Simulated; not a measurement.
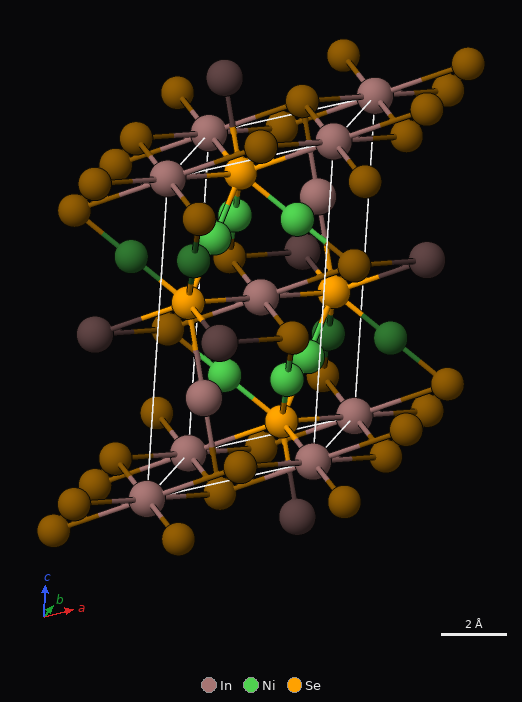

The structure (ball-and-stick view of the reduced cell, seen slightly off an axis; neighbours outside the cell are drawn fainter).

In₂Ni₃Se₂: single-point calculation (part 1 of 2)

System: In₂Ni₃Se₂ (R-3m, 14 atoms in the cell).
Method: DFT r2SCAN, scalar-relativistic, plane waves, PAW, spin-polarised.

The structure derives from a Materials Project entry.

### Input file
```yaml
crystal:
  lattice:
    - [2.7109239636, -1.5651526801, 9.4311159509]
    - [0.0, 3.1303053603, 9.4311159509]
    - [-2.7109239636, -1.5651526801, 9.4311159509]
  atoms:
    - { symbol: In, position: [0.0, 0.0, 0.0] }
    - { symbol: In, position: [0.25, 0.25, 0.25] }
    - { symbol: Ni, position: [0.25, -0.25, 0.25], spin: 0.8 }
    - { symbol: Ni, position: [-0.25, 0.25, 0.25], spin: 0.8 }
    - { symbol: Ni, position: [0.25, 0.25, -0.25], spin: 0.8 }
    - { symbol: Se, position: [0.1412762512, 0.1412762512, 0.1412762512] }
    - { symbol: Se, position: [0.3587237488, 0.3587237488, 0.3587237488] }
    - { symbol: In, position: [0.5, 0.5, 0.5] }
    - { symbol: In, position: [0.75, 0.75, 0.75] }
    - { symbol: Ni, position: [0.75, 0.25, 0.75], spin: 0.8 }
    - { symbol: Ni, position: [0.25, 0.75, 0.75], spin: 0.8 }
    - { symbol: Ni, position: [0.75, 0.75, 0.25], spin: 0.8 }
    - { symbol: Se, position: [0.6412762512, 0.6412762512, 0.6412762512] }
    - { symbol: Se, position: [0.8587237488, 0.8587237488, 0.8587237488] }
basis:
  ecutwfc: 500
  ecutrho_ratio: 4
kpoints:
  mp_grid: { grid: [6, 6, 6] }
hamiltonian:
  xc: r2scan
scf:
  occupations: { method: gaussian, width: 0.05 }
  lower_state_search: "off"
output:
  forces: true
  stress: true
  eigenvalues: true
  populations: true
magnetization:
  spin_polarized: true
```

Command:
```bash
dft run input.yaml --threads 4 --pin off --max-ram 10240MiB --backend cpu --events-out ev --progress --plain --runs-dir out
```

### What the program printed
```
basis.fft_grid_basis auto: the FFT boxes are laid along the combinations [[1, 0, -1], [0, 1, -1], [0, 0, 1]] of the cell's own vectors, 5.422, 5.422 and 9.937 Å long. The dense box has 40×40×75 points. Along the cell's own vectors, as sized, it would have 75×75×75, 3.52 times as many. Of the 24 symmetry operations that the crystal satisfies within crystal.symmetry.tolerance (time reversal apart; of a slab, those that keep its plane) the dense box along the cell's own vectors carries 24, and the one as laid loses 16 of those. basis.fft_grid_basis: typed keeps the cell's own vectors: state it where this run's energies or levels are differenced outside the engine with another run's, or held beside a run that keeps those vectors.
Engine: dft, x86_64-unknown-linux-gnu
Pseudopotentials: kind: paw
Pseudopotential: In, paw, valence charge 13, recommended cutoff 500 eV (meta_gga), In.paw
Pseudopotential: Ni, paw, valence charge 18, recommended cutoff 500 eV (meta_gga), Ni.paw
Pseudopotential: Se, paw, valence charge 16, recommended cutoff 500 eV (meta_gga), Se.paw
Functional definition: r2SCAN
  parameter k0 = 0.174
  parameter k1 = 0.065
  parameter a1 = 4.9479
  exchange = r2scan_x(k0 = k0, k1 = k1, a1 = a1)
  correlation = r2scan_c
Crystal: 14 atoms, lattice volume = 240.098 Å³
Basis set: ecut = 500 eV, 6071 PW (Γ), FFT grids on a1−a3, a2−a3, a3, exchange–correlation on 160×160×300 points (64 copies of the dense FFT grid, shifted against one another)
Bands: 138, of which v1, the nominal top of the filled ones, is band 112 counted from 1 (111 counted from 0)
Symmetry: 24 space group operations
Space group: R-3m (ITA 166), of the structure as read, at distance tolerance 6.2e-5 Å
Magnetic group: BNS 166.97 (UNI 1327), of the structure as read, at distance tolerance 6.2e-5 Å
k-points: 32 of 216
Non-local potential: In, projectors of the file, l = 0: 2, l = 1: 2, l = 2: 2, l = 3: 2
Non-local potential: Ni, projectors of the file, l = 0: 3, l = 1: 2, l = 2: 3, l = 3: 1
Non-local potential: Se, projectors of the file, l = 0: 2, l = 1: 2, l = 2: 3, l = 3: 1
PAW form: soft (Blöchl's): semilocal exchange-correlation on the pseudo side does not see the compensation charge
PAW frozen core: In, regenerated for the run's functional (the file was generated under x = pbe(κ = 0.804, μ = 0.2195149727645171), c = pbe(β = 0.06672455060314922))
PAW frozen core: Ni, regenerated for the run's functional (the file was generated under x = pbe(κ = 0.804, μ = 0.2195149727645171), c = pbe(β = 0.06672455060314922))
PAW frozen core: Se, regenerated for the run's functional (the file was generated under x = pbe(κ = 0.804, μ = 0.2195149727645171), c = pbe(β = 0.06672455060314922))
PAW one-centre angular grid: In, 590 points (default); XC on 289 of its mesh's 2783 points in the sphere
PAW one-centre angular grid: Ni, 590 points (default); XC on 160 Gauss nodes
PAW one-centre angular grid: Se, 590 points (default); XC on 160 Gauss nodes
Initial density: superposition of atomic densities (chi_scale 0.1, normalization cell, long waves kept (reshape's long-wave potential 0.01 eV rms))
Starting moments: Σ|m| = 4.8 μB on 6 of 14 sites
Initial wavefunctions: pseudopotential atomic-orbital guess
Functional: x = r2scan, c = r2scan; τ floored in thin density (d = 2e-4 eV/Å³)
SCF iter   1: F=-79296.184861 eV  HF=-79466.690218 eV  |F-HF|=1.71e2  |Δ(HF+E_count)|=         —  Δρ=1.90e-1 (↑9.27e-2 ↓1.90e-1)  dr2=1.85e2  dr2_τ=2.80e-1  dr2_m=5.54e0  M=0.387 μB ∫|m|=0.690 μB  β_m=0.30  ethr=3.10e-3  ⟨swp⟩=5.0  Hψ=29590  notcnv=0  defer=232
preconditioner: auto → Kerker (q_TF=auto, 2.697 Å⁻¹)  [metal: Δε(μ)=0.020 eV  Ē_g=13.491 eV  σ=0.050 eV  W_gap=0.22  n_scr=86 (ndim 8)  ℏωp=27.9 eV  f_vac=0.000  D(μ)=3.97/eV (n_scr^D=22)]
spin=Collinear: Kerker preconditioning applied to the charge; magnetization (m = ρ↑ − ρ↓) channel mixes plain (no charge-response kernel on spin).
SCF iter   2: F=-79424.413553 eV  HF=-79442.022160 eV  |F-HF|=1.76e1  |Δ(HF+E_count)|=    2.47e1  Δρ=4.50e-2 (↑3.33e-2 ↓4.50e-2)  dr2=2.06e1  dr2_τ=1.25e-1  dr2_m=1.67e0  M=0.853 μB ∫|m|=1.275 μB  β_m=0.30  ethr=3.10e-3  ⟨swp⟩=4.3  Hψ=20841  notcnv=0  defer=1190  κ⁻¹=1.0e0(r=1)
SCF iter   3: F=-79428.350101 eV  HF=-79438.692237 eV  |F-HF|=1.03e1  |Δ(HF+E_count)|=    3.33e0  Δρ=3.71e-2 (↑2.14e-2 ↓3.71e-2)  dr2=1.33e1  dr2_τ=9.35e-3  dr2_m=9.58e-1  M=0.767 μB ∫|m|=1.183 μB  β_m=0.30  ethr=3.10e-3  ⟨swp⟩=3.1  Hψ=13632  notcnv=0  defer=1210  κ⁻¹=8.1e-3(r=2)
SCF iter   4: F=-79432.229374 eV  HF=-79436.665237 eV  |F-HF|=4.44e0  |Δ(HF+E_count)|=    2.03e0  Δρ=4.13e-2 (↑4.13e-2 ↓3.20e-2)  dr2=8.80e0  dr2_τ=4.61e-2  dr2_m=7.59e-2  M=1.544 μB ∫|m|=1.933 μB  β_m=1.00  ethr=3.10e-3  ⟨swp⟩=3.2  Hψ=13723  notcnv=0  defer=1187  κ⁻¹=4.0e-4(r=3)
SCF iter   5: F=-79436.478259 eV  HF=-79436.682891 eV  |F-HF|=2.05e-1  |Δ(HF+E_count)|=   1.77e-2  Δρ=1.01e-2 (↑1.01e-2 ↓6.12e-3)  dr2=5.73e-1  dr2_τ=8.47e-3  dr2_m=2.66e-2  M=1.262 μB ∫|m|=1.783 μB  β_m=0.30  ethr=3.10e-3  ⟨swp⟩=2.5  Hψ=10952  notcnv=0  defer=1164  κ⁻¹=1.1e-4(r=4)
SCF iter   6: F=-79435.632758 eV  HF=-79436.403991 eV  |F-HF|=7.71e-1  |Δ(HF+E_count)|=   2.79e-1  Δρ=9.00e-3 (↑9.00e-3 ↓8.97e-3)  dr2=1.02e0  dr2_τ=1.84e-3  dr2_m=1.20e-3  M=1.477 μB ∫|m|=1.971 μB  β_m=1.00  ethr=2.56e-4  ⟨swp⟩=3.0  Hψ=16039  notcnv=0  defer=1164  κ⁻¹=2.3e-5(r=5)
SCF iter   7: F=-79436.454322 eV  HF=-79436.485744 eV  |F-HF|=3.14e-2  |Δ(HF+E_count)|=   8.18e-2  Δρ=1.05e-2 (↑3.38e-3 ↓1.05e-2)  dr2=3.59e-1  dr2_τ=1.58e-3  dr2_m=3.32e-2  M=1.192 μB ∫|m|=1.723 μB  β_m=0.30  ethr=2.56e-4  ⟨swp⟩=3.0  Hψ=13656  notcnv=0  defer=1164  κ⁻¹=7.5e-6(r=6)
SCF iter   8: F=-79436.483937 eV  HF=-79436.582552 eV  |F-HF|=9.86e-2  |Δ(HF+E_count)|=   9.68e-2  Δρ=9.36e-3 (↑2.80e-3 ↓9.36e-3)  dr2=2.57e-1  dr2_τ=4.12e-4  dr2_m=2.61e-2  M=1.160 μB ∫|m|=1.663 μB  β_m=0.30  ethr=1.60e-4  ⟨swp⟩=2.0  Hψ=8378  notcnv=0  defer=1164  κ⁻¹=2.8e-6(r=7)
SCF iter   9: F=-79436.585154 eV  HF=-79436.583784 eV  |F-HF|=1.37e-3  |Δ(HF+E_count)|=   1.23e-3  Δρ=2.79e-3 (↑1.89e-3 ↓2.79e-3)  dr2=6.03e-3  dr2_τ=1.32e-4  dr2_m=1.15e-2  M=1.190 μB ∫|m|=1.670 μB  β_m=0.30  ethr=1.15e-4  ⟨swp⟩=2.0  Hψ=9837  notcnv=0  defer=1164  κ⁻¹=1.0e-6(r=8)
SCF iter  10: F=-79436.588002 eV  HF=-79436.585095 eV  |F-HF|=2.91e-3  |Δ(HF+E_count)|=   1.31e-3  Δρ=2.29e-3 (↑1.75e-3 ↓2.29e-3)  dr2=7.50e-4  dr2_τ=4.23e-5  dr2_m=8.87e-3  M=1.173 μB ∫|m|=1.639 μB  β_m=0.30  ethr=2.69e-6  ⟨swp⟩=2.0  Hψ=15586  notcnv=0  defer=1164  κ⁻¹=6.3e-7(r=8)
SCF iter  11: F=-79436.587481 eV  HF=-79436.587444 eV  |F-HF|=3.76e-5  |Δ(HF+E_count)|=   2.35e-3  Δρ=2.42e-3 (↑2.42e-3 ↓8.78e-4)  dr2=4.12e-3  dr2_τ=2.88e-5  dr2_m=5.90e-3  M=1.168 μB ∫|m|=1.621 μB  β_m=1.20  ethr=3.35e-7  ⟨swp⟩=2.0  Hψ=15129  notcnv=0  defer=1164
Mixer restart at iter 11: flushing history
spin-set hold released at iteration 11 (site moments contracting): the magnetisation degrees of freedom join the quasi-Newton model from the next iteration; the mixer history was flushed
SCF iter  12: F=-79436.589930 eV  HF=-79436.582675 eV  |F-HF|=7.26e-3  |Δ(HF+E_count)|=   4.77e-3  Δρ=3.20e-4 (↑3.20e-4 ↓1.42e-4)  dr2=9.67e-5  dr2_τ=7.57e-6  dr2_m=9.86e-5  M=1.144 μB ∫|m|=1.581 μB  β_m=1.20  ethr=3.35e-7  ⟨swp⟩=2.0  Hψ=15119  notcnv=0  defer=1164  κ⁻¹=1.0e0(r=1)
SCF iter  13: F=-79436.590371 eV  HF=-79436.586086 eV  |F-HF|=4.29e-3  |Δ(HF+E_count)|=   3.41e-3  Δρ=5.78e-4 (↑5.78e-4 ↓7.85e-5)  dr2=5.60e-4  dr2_τ=8.49e-7  dr2_m=1.87e-4  M=1.127 μB ∫|m|=1.551 μB  β_m=1.20  ethr=4.32e-8  ⟨swp⟩=2.0  Hψ=15748  notcnv=0  defer=1164  κ⁻¹=1.2e-2(r=2)
SCF iter  14: F=-79436.590477 eV  HF=-79436.586329 eV  |F-HF|=4.15e-3  |Δ(HF+E_count)|=   2.43e-4  Δρ=5.55e-4 (↑5.55e-4 ↓8.32e-5)  dr2=4.68e-4  dr2_τ=7.89e-7  dr2_m=1.89e-4  M=1.124 μB ∫|m|=1.546 μB  β_m=1.20  ethr=4.32e-8  ⟨swp⟩=1.0  Hψ=7708  notcnv=0  defer=1164  κ⁻¹=6.9e-5(r=3)
SCF iter  15: F=-79436.591322 eV  HF=-79436.588542 eV  |F-HF|=2.78e-3  |Δ(HF+E_count)|=   2.21e-3  Δρ=3.32e-4 (↑3.32e-4 ↓2.14e-4)  dr2=3.59e-5  dr2_τ=3.79e-7  dr2_m=1.58e-4  M=1.088 μB ∫|m|=1.491 μB  β_m=1.20  ethr=4.32e-8  ⟨swp⟩=2.0  Hψ=14875  notcnv=0  defer=1164  κ⁻¹=9.8e-7(r=4)
SCF iter  16: F=-79436.591445 eV  HF=-79436.588879 eV  |F-HF|=2.57e-3  |Δ(HF+E_count)|=   3.37e-4  Δρ=3.07e-4 (↑3.07e-4 ↓2.29e-4)  dr2=2.21e-5  dr2_τ=3.57e-7  dr2_m=1.53e-4  M=1.081 μB ∫|m|=1.480 μB  β_m=1.20  ethr=1.60e-8  ⟨swp⟩=2.0  Hψ=9796  notcnv=0  defer=1164  κ⁻¹=8.5e-7(r=5)
SCF iter  17: F=-79436.591736 eV  HF=-79436.589510 eV  |F-HF|=2.23e-3  |Δ(HF+E_count)|=   6.31e-4  Δρ=3.19e-4 (↑3.19e-4 ↓1.72e-4)  dr2=4.14e-5  dr2_τ=3.30e-7  dr2_m=1.27e-4  M=1.059 μB ∫|m|=1.450 μB  β_m=1.20  ethr=9.85e-9  ⟨swp⟩=2.0  Hψ=14895  notcnv=0  defer=1164  κ⁻¹=5.9e-7(r=6)
SCF iter  18: F=-79436.591997 eV  HF=-79436.590069 eV  |F-HF|=1.93e-3  |Δ(HF+E_count)|=   5.59e-4  Δρ=3.32e-4 (↑3.32e-4 ↓1.29e-4)  dr2=7.05e-5  dr2_τ=3.22e-7  dr2_m=1.11e-4  M=1.037 μB ∫|m|=1.420 μB  β_m=1.20  ethr=9.85e-9  ⟨swp⟩=2.0  Hψ=14932  notcnv=0  defer=1164  κ⁻¹=5.9e-7(r=7)
SCF iter  19: F=-79436.593621 eV  HF=-79436.593264 eV  |F-HF|=3.56e-4  |Δ(HF+E_count)|=   3.20e-3  Δρ=2.75e-4 (↑2.75e-4 ↓9.51e-5)  dr2=7.18e-5  dr2_τ=3.25e-7  dr2_m=6.90e-5  M=0.864 μB ∫|m|=1.186 μB  β_m=1.20  ethr=9.85e-9  ⟨swp⟩=3.0  Hψ=22201  notcnv=0  defer=1164  κ⁻¹=5.5e-7(r=8)
SCF iter  20: F=-79436.593609 eV  HF=-79436.593118 eV  |F-HF|=4.91e-4  |Δ(HF+E_count)|=   1.46e-4  Δρ=2.16e-4 (↑2.16e-4 ↓8.35e-5)  dr2=3.63e-5  dr2_τ=1.79e-7  dr2_m=4.65e-5  M=0.868 μB ∫|m|=1.191 μB  β_m=1.20  ethr=9.85e-9  ⟨swp⟩=2.0  Hψ=14300  notcnv=0  defer=1164  κ⁻¹=9.6e-6(r=8)
SCF iter  21: F=-79436.594240 eV  HF=-79436.594059 eV  |F-HF|=1.81e-4  |Δ(HF+E_count)|=   9.40e-4  Δρ=1.41e-4 (↑1.41e-4 ↓5.88e-5)  dr2=2.79e-5  dr2_τ=8.11e-8  dr2_m=1.72e-5  M=0.762 μB ∫|m|=1.052 μB  β_m=1.20  ethr=9.85e-9  ⟨swp⟩=3.0  Hψ=22046  notcnv=0  defer=1164  κ⁻¹=1.7e-5(r=8)
SCF iter  22: F=-79436.594312 eV  HF=-79436.594149 eV  |F-HF|=1.63e-4  |Δ(HF+E_count)|=   9.01e-5  Δρ=1.00e-4 (↑1.00e-4 ↓9.52e-5)  dr2=1.75e-6  dr2_τ=6.48e-8  dr2_m=2.01e-5  M=0.751 μB ∫|m|=1.036 μB  β_m=1.20  ethr=9.85e-9  ⟨swp⟩=2.0  Hψ=12357  notcnv=0  defer=1164  κ⁻¹=4.6e-5(r=8)
SCF iter  23: F=-79436.594464 eV  HF=-79436.594381 eV  |F-HF|=8.39e-5  |Δ(HF+E_count)|=   2.32e-4  Δρ=8.90e-5 (↑8.90e-5 ↓6.07e-5)  dr2=6.77e-6  dr2_τ=4.73e-8  dr2_m=1.09e-5  M=0.712 μB ∫|m|=0.982 μB  β_m=1.20  ethr=7.79e-10  ⟨swp⟩=3.0  Hψ=22082  notcnv=0  defer=1164  κ⁻¹=6.4e-4(r=8)
SCF iter  24: F=-79436.594461 eV  HF=-79436.594371 eV  |F-HF|=9.01e-5  |Δ(HF+E_count)|=   9.31e-6  Δρ=9.34e-5 (↑9.34e-5 ↓6.43e-5)  dr2=4.08e-6  dr2_τ=4.19e-8  dr2_m=1.30e-5  M=0.714 μB ∫|m|=0.985 μB  β_m=1.20  ethr=7.79e-10  ⟨swp⟩=2.0  Hψ=14098  notcnv=0  defer=1164  κ⁻¹=3.5e-4(r=8)
SCF iter  25: F=-79436.594537 eV  HF=-79436.594462 eV  |F-HF|=7.46e-5  |Δ(HF+E_count)|=   9.12e-5  Δρ=6.44e-5 (↑6.44e-5 ↓3.63e-5)  dr2=2.47e-6  dr2_τ=1.18e-8  dr2_m=5.37e-6  M=0.690 μB ∫|m|=0.953 μB  β_m=1.20  ethr=7.79e-10  ⟨swp⟩=3.0  Hψ=21873  notcnv=0  defer=1164  κ⁻¹=3.7e-4(r=8)
SCF iter  26: F=-79436.594639 eV  HF=-79436.594634 eV  |F-HF|=5.14e-6  |Δ(HF+E_count)|=   1.71e-4  Δρ=4.51e-5 (↑3.86e-5 ↓4.51e-5)  dr2=8.65e-6  dr2_τ=2.54e-8  dr2_m=1.76e-6  M=0.635 μB ∫|m|=0.876 μB  β_m=1.20  ethr=7.79e-10  ⟨swp⟩=3.0  Hψ=22158  notcnv=0  defer=1164  κ⁻¹=1.1e-4(r=8)
SCF iter  27: F=-79436.594640 eV  HF=-79436.594629 eV  |F-HF|=1.04e-5  |Δ(HF+E_count)|=   4.25e-6  Δρ=3.11e-5 (↑3.11e-5 ↓2.84e-5)  dr2=4.37e-6  dr2_τ=1.28e-8  dr2_m=8.85e-7  M=0.637 μB ∫|m|=0.879 μB  β_m=1.20  ethr=7.79e-10  ⟨swp⟩=2.0  Hψ=10351  notcnv=0  defer=1164  κ⁻¹=3.7e-5(r=8)
SCF iter  28: F=-79436.594649 eV  HF=-79436.594639 eV  |F-HF|=9.87e-6  |Δ(HF+E_count)|=   1.00e-5  Δρ=2.62e-5 (↑1.75e-5 ↓2.62e-5)  dr2=2.29e-7  dr2_τ=3.26e-9  dr2_m=1.01e-6  M=0.632 μB ∫|m|=0.872 μB  β_m=1.20  ethr=7.79e-10  ⟨swp⟩=2.1  Hψ=14910  notcnv=0  defer=1164  κ⁻¹=2.8e-5(r=8)
SCF iter  29: F=-79436.594665 eV  HF=-79436.594664 eV  |F-HF|=1.07e-6  |Δ(HF+E_count)|=   2.50e-5  Δρ=1.55e-5 (↑1.55e-5 ↓4.86e-6)  dr2=2.68e-7  dr2_τ=1.88e-9  dr2_m=1.96e-7  M=0.607 μB ∫|m|=0.836 μB  β_m=1.20  ethr=1.02e-10  ⟨swp⟩=3.4  Hψ=22284  notcnv=0  defer=1164  κ⁻¹=4.3e-5(r=8)
SCF iter  30: F=-79436.594666 eV  HF=-79436.594665 eV  |F-HF|=5.21e-7  |Δ(HF+E_count)|=   7.98e-7  Δρ=2.21e-5 (↑2.21e-5 ↓1.08e-5)  dr2=6.34e-7  dr2_τ=4.29e-9  dr2_m=4.64e-7  M=0.604 μB ∫|m|=0.833 μB  β_m=1.20  ethr=1.02e-10  ⟨swp⟩=2.1  Hψ=15029  notcnv=0  defer=1164  κ⁻¹=3.1e-5(r=8)
SCF iter  31: F=-79436.594663 eV  HF=-79436.594660 eV  |F-HF|=2.99e-6  |Δ(HF+E_count)|=   5.34e-6  Δρ=1.39e-5 (↑1.02e-5 ↓1.39e-5)  dr2=4.07e-8  dr2_τ=7.56e-10  dr2_m=3.08e-7  M=0.614 μB ∫|m|=0.847 μB  β_m=1.20  ethr=4.46e-11  ⟨swp⟩=10.2  Hψ=58316  notcnv=0  κ⁻¹=4.2e-5(r=8)
SCF iter  32: F=-79436.594667 eV  HF=-79436.594667 eV  |F-HF|=2.81e-7  |Δ(HF+E_count)|=   6.87e-6  Δρ=9.15e-6 (↑9.15e-6 ↓2.63e-6)  dr2=7.02e-8  dr2_τ=5.10e-10  dr2_m=6.78e-8  M=0.596 μB ∫|m|=0.820 μB  β_m=1.20  ethr=1.82e-11  ⟨swp⟩=7.9  Hψ=45501  notcnv=0  κ⁻¹=4.9e-5(r=8)
iter 33 did not close the SCF: its close was put off for a magnetic moment that had not settled (scf_convergence_deferred on its scf_iter line)
SCF iter  33: F=-79436.594667 eV  HF=-79436.594667 eV  |F-HF|=1.66e-7  |Δ(HF+E_count)|=   1.92e-7  Δρ=2.46e-6 (↑2.46e-6 ↓1.54e-6)  dr2=1.42e-8  dr2_τ=7.58e-11  dr2_m=5.06e-9  M=0.596 μB ∫|m|=0.820 μB  β_m=1.20  ethr=1.82e-11  ⟨swp⟩=4.0  Hψ=24691  notcnv=0  κ⁻¹=2.0e-5(r=8)
SCF iter  34: F=-79436.594667 eV  HF=-79436.594667 eV  |F-HF|=2.39e-7  |Δ(HF+E_count)|=   1.25e-7  Δρ=2.20e-6 (↑2.20e-6 ↓2.13e-6)  dr2=3.26e-9  dr2_τ=5.24e-11  dr2_m=8.83e-9  M=0.600 μB ∫|m|=0.826 μB  β_m=1.20  ethr=6.35e-12  ⟨swp⟩=3.0  Hψ=41004  notcnv=0  κ⁻¹=2.8e-5(r=8)
iter 35 did not close the SCF: its close was put off for a magnetic moment that had not settled (scf_convergence_deferred on its scf_iter line)
SCF iter  35: F=-79436.594667 eV  HF=-79436.594667 eV  |F-HF|=4.79e-8  |Δ(HF+E_count)|=   2.90e-7  Δρ=1.33e-6 (↑1.33e-6 ↓7.64e-7)  dr2=2.27e-9  dr2_τ=1.41e-11  dr2_m=1.61e-9  M=0.598 μB ∫|m|=0.823 μB  β_m=1.20  ethr=1.45e-12  ⟨swp⟩=5.5  Hψ=33978  notcnv=0  κ⁻¹=1.6e-5(r=8)
iter 36 did not close the SCF: its close was put off for a magnetic moment that had not settled (scf_convergence_deferred on its scf_iter line)
SCF iter  36: F=-79436.594667 eV  HF=-79436.594667 eV  |F-HF|=1.03e-9  |Δ(HF+E_count)|=   6.21e-8  Δρ=6.33e-7 (↑6.33e-7 ↓4.99e-7)  dr2=4.43e-10  dr2_τ=4.89e-12  dr2_m=5.89e-10  M=0.597 μB ∫|m|=0.821 μB  β_m=1.20  ethr=1.01e-12  ⟨swp⟩=1.9  Hψ=32381  notcnv=0  κ⁻¹=1.3e-5(r=8)
SCF iter  37: F=-79436.594667 eV  HF=-79436.594667 eV  |F-HF|=1.24e-9  |Δ(HF+E_count)|=  5.38e-10  Δρ=2.85e-7 (↑2.85e-7 ↓1.51e-7)  dr2=1.60e-10  dr2_τ=9.80e-13  dr2_m=2.54e-11  M=0.597 μB ∫|m|=0.821 μB  ethr=1.00e-12  ⟨swp⟩=2.0  Hψ=24387  notcnv=0
SCF 1 converged in 37 iterations: F = -79436.594667 eV  dr2 = 1.60e-10
  greatest PAW one-centre occupation: 1.002 electrons in one spin orbital (limit 2), on the Ni atom at site 11 (counted from 0), in its partial waves of l = 1
```

The r2SCAN single point behind this (14 atoms in its input) took 2 min on 4 threads of Intel Xeon 6975P-C (Granite Rapids), with a peak memory of 2.9 GiB. The host was shared with other jobs. The program was a development build.
